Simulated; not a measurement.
# Predicting a coupling of Ca3Mn2O7 from a short series in U

One exchange coupling of Ca3Mn2O7 was computed for several values of U. Fit a simple law to all rows but one, and predict the row left out.

Main program and level: unnamed code; PBEsol with U = 4 eV on Mn d; plane-wave spin-polarised DFT, collinear, default PAW files, exchange couplings from one run's states.

In doubt: couplings from runs with rigid moments are approximate, which bears on exchange couplings and what follows from them; warnings of the run leave room for a lower electronic state (in some of the runs), so energies may not be the lowest and differences between runs may mislead.

## (1) Starting point

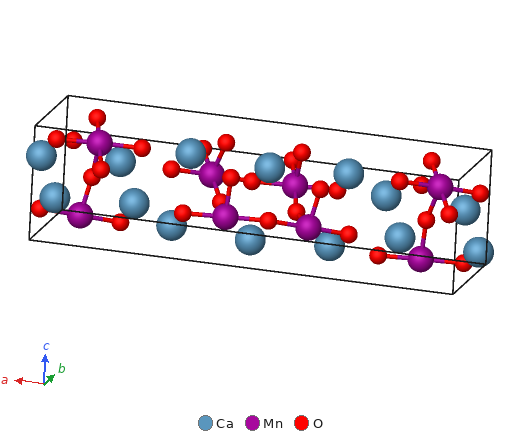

The cell as given, from a free direction (calcium blue, manganese purple, oxygen red). This picture shows the conventional cell, with its axes. Some periodic images of atoms are drawn too.

## (2) The reference run

The input, input.yaml:

```yaml
crystal:
  lattice:
    - [9.70885, -2.62105, 0.0]
    - [9.70885, 2.62105, 0.0]
    - [0.0, 0.0, 5.2347]
  atoms:
    - { symbol: Ca, position: [0.7495, 0.2505, 0.1724] }
    - { symbol: Ca, position: [0.2505, 0.7495, 0.6724] }
    - { symbol: Ca, position: [0.94072, 0.43212, 0.2093] }
    - { symbol: Ca, position: [0.56788, 0.05928, 0.2093] }
    - { symbol: Ca, position: [0.05928, 0.56788, 0.7093] }
    - { symbol: Ca, position: [0.43212, 0.94072, 0.7093] }
    - { symbol: Mn, position: [0.84746, 0.34886, 0.6967], spin: 2.6 }
    - { symbol: Mn, position: [0.65114, 0.15254, 0.6967], spin: -2.6 }
    - { symbol: Mn, position: [0.15254, 0.65114, 0.1967], spin: 2.6 }
    - { symbol: Mn, position: [0.34886, 0.84746, 0.1967], spin: -2.6 }
    - { symbol: O, position: [0.7063, 0.2937, 0.6969] }
    - { symbol: O, position: [0.2937, 0.7063, 0.1969] }
    - { symbol: O, position: [0.12744, 0.05104, 0.9046] }
    - { symbol: O, position: [0.94896, 0.87256, 0.9046] }
    - { symbol: O, position: [0.87256, 0.94896, 0.4046] }
    - { symbol: O, position: [0.05104, 0.12744, 0.4046] }
    - { symbol: O, position: [0.64055, 0.57035, 0.9779] }
    - { symbol: O, position: [0.42965, 0.35945, 0.9779] }
    - { symbol: O, position: [0.35945, 0.42965, 0.4779] }
    - { symbol: O, position: [0.57035, 0.64055, 0.4779] }
    - { symbol: O, position: [0.97823, 0.41343, 0.6899] }
    - { symbol: O, position: [0.58657, 0.02177, 0.6899] }
    - { symbol: O, position: [0.02177, 0.58657, 0.1899] }
    - { symbol: O, position: [0.41343, 0.97823, 0.1899] }
magnetization:
  spin_polarized: true
kpoints:
  mp_grid: { grid: [6, 6, 6] }
  band_path:
    path:
      - [0.0, 0.0, 0.0]
      - [0.5, 0.0, 0.0]
      - [0.5, 0.5, 0.0]
      - [0.0, 0.0, 0.0]
      - [0.0, 0.0, 0.5]
      - [0.5, 0.5, 0.5]
      - [0.0, 0.5, 0.0]
    npoints: 11
hamiltonian:
  xc: pbesol
  hubbard:
    sites: [{ species: Mn, l: d, u_eff: 4.0, starting_ns: occupation_matrices }]
    projectors: ortho-atomic
scf:
  occupations: { method: fermi_dirac, width: 0.1 }
  lower_state_search: "off"
output:
  write_bands: true
  eigenstates:
    nscf_kmesh: { grid: [6, 6, 6] }
    top_band: c204
    exchange_couplings: { magnetic: [{ species: Mn }], moments: rigid }
checkpoint:
  read: ground.run
```

On the command line:

```bash
> dft run input.yaml --threads 32 --pin off --max-ram 92160MiB --backend cuda --events-out ev --progress --plain --runs-dir out --max-vram 78GiB
```

Numbers of over 12 decimals in the logs are rounded to 6 here.

Log:

```text
Warning: checkpoint.read: this deck types DFT+U occupations (hamiltonian.hubbard.sites[].starting_ns) that are not shown to be those of the saved run. The run lays them and its moments on the saved charge alone, without the saved matrices and orbitals. Where it can, it adopts starting moments for atoms that the deck gives none. It can end on another state than the saved one. A deck that types no starting_ns takes the saved state as far as its other differences allow
[...]
k-point 79 ↓: bands = ["-71.8397", "-71.8397", "-68.5315", "-68.5315", "-40.6855", "-40.6855", "-40.6829", "-40.6829", "-40.5846", "-40.5846", "-37.4705", "-37.4705", "-37.4632", "-37.4632", "-37.3440", "-37.3440", "-28.3620", "-28.3620", "-28.3488", "-28.3488", "-28.3294", "-28.3294", "-10.0476", "-10.0476", "-10.0100", "-10.0100", "-9.8090", "-9.8090", "-9.7585", "-9.7585", "-9.6743", "-9.6743", "-9.5930", "-9.59 [...]
Occupation matrices written to <dir>
[key lines of the parts left out:]
SCF converged after 15 iterations
```

The job ended after 38 s (1 × NVIDIA GB200 with 32 threads of Arm Neoverse V2, shared host; peak memory 4.9 GiB).

The state is antiferromagnetic, the couplings are taken by the formula for rigid moments, and E = −Σ J_ij e_i·e_j over ordered pairs of unit vectors. The series follows the Mn–Mn pairs at 3.70 Å that are the strongest in this run. The other runs read the same saved state with another U_eff and converge it again.

## (3) The series

| U (eV) | J (meV) | mean-field temperature (K) | largest moment (μB) | cheapest rotation on the mesh | gap |
| --- | --- | --- | --- | --- | --- |
| 0 | -10.83 | 307 | 2.23 | negative | open |
| 2.4 | ? | ? | ? | ? | ? |
| 4 | -6.159 | 167 | 2.55 | negative | open |
| 5.6 | -4.407 | 119 | 2.70 | negative | open |

The cheapest rotation is the lowest energy of a small turn of the moments; a negative one marks a state that is not the lowest by its couplings. Wanted: J at U = 2.4 eV.

## (4) The fit

As a first guess: antiferromagnetic exchange by virtual hops, direct or through an anion, goes as t²/(U + Δ) in its simplest form, with a hopping t and an offset Δ that U does not change. Then 1/|J| is a straight line in U: 1/|J| = a + b U.

| x = U | y = 1/\|J\| | x − x̄ | y − ȳ | fit |
| --- | --- | --- | --- | --- |
| 0 | 0.09234 | -3.20 | -0.0682 | 0.08765 |
| 4 | 0.1624 | 0.800 | 0.00183 | 0.1788 |
| 5.6 | 0.2269 | 2.4 | 0.0664 | 0.2152 |

With x̄ = 3.200 and ȳ = 0.1605, least squares gives b = Σ(x − x̄)(y − ȳ)/Σ(x − x̄)² = 0.02278 and a = ȳ − b x̄ = 0.08765. At x = 2.4 the line gives y = 0.1423, so J = -7.03 meV.

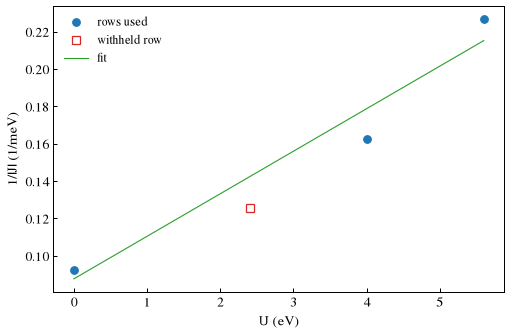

The straight-line fit, with the withheld run beside it.

## (5) Summary of results

```
J predicted by the fit                     : -7.03 meV
J of the withheld run                      : -7.96 meV
mean-field temperature of the withheld run : 216 K
largest moment of the withheld run         : 2.42 μB
its cheapest rotation and gap              : negative, open
```

The fit predicts -7.03 meV, and the withheld run gave -7.96 meV: a miss of 12 %. The line holds the rows used within 10 % of J, so the simple law is only rough over this range. No offset Δ is read from this fit. A straight line in J itself holds these rows as well or better (within 1 %), so the series does not single out the hopping form. In 4 of the 4 runs the program gave no Tyablikov temperature (state not lowest). In every row the state is not the lowest by its own couplings, so another order may lie lower. Where the cheapest rotation is negative the state is not the lowest by its own couplings, or nearly so, and the mean-field temperature can be that of another order; the fit is made on J alone.

What this leaves open: Couplings at rigid moments can miss size and sign. Temperatures are mean-field values for classical spins, which lie above the model's own transition. Against total energies, these couplings put the other orders at 6.5 meV («antiferro ++−−», self-consistent 2.8), 21 meV («ferri +++−», self-consistent 13), 32 meV («antiferro +−−+», self-consistent 21) and 45 meV («ferro ++++», self-consistent 30) a magnetic atom above «antiferro +−+−» (free energies at a smearing of 0.1 eV; pairs out to 9.1 Å, the last 1 Å of which moves the sums by up to 1.3 meV; q in fractions of the reciprocal vectors of the smallest cell). The cell is a database entry; whether it is the phase that this substance takes at low temperature was not checked, so the results belong to this structure alone. The program's own search for lower states was off in the run that this rests on.

[Logs and program files are shortened in this print: banners, set-up blocks, solver, clock and traceback lines can be left out without a mark of their own.]

[Logs are printed without paths, hosts, clocks, repeated set-up lines and the standing remarks that a program may print on its own settings, such as how far it seeks lower states.]

[Hosts, paths, dates, database ids (printed as entryN), source tags and the programs' standing remarks are cut or masked in the printed files.]

[Where a cell is said to come from a database of computed structures, the database is the Materials Project.]
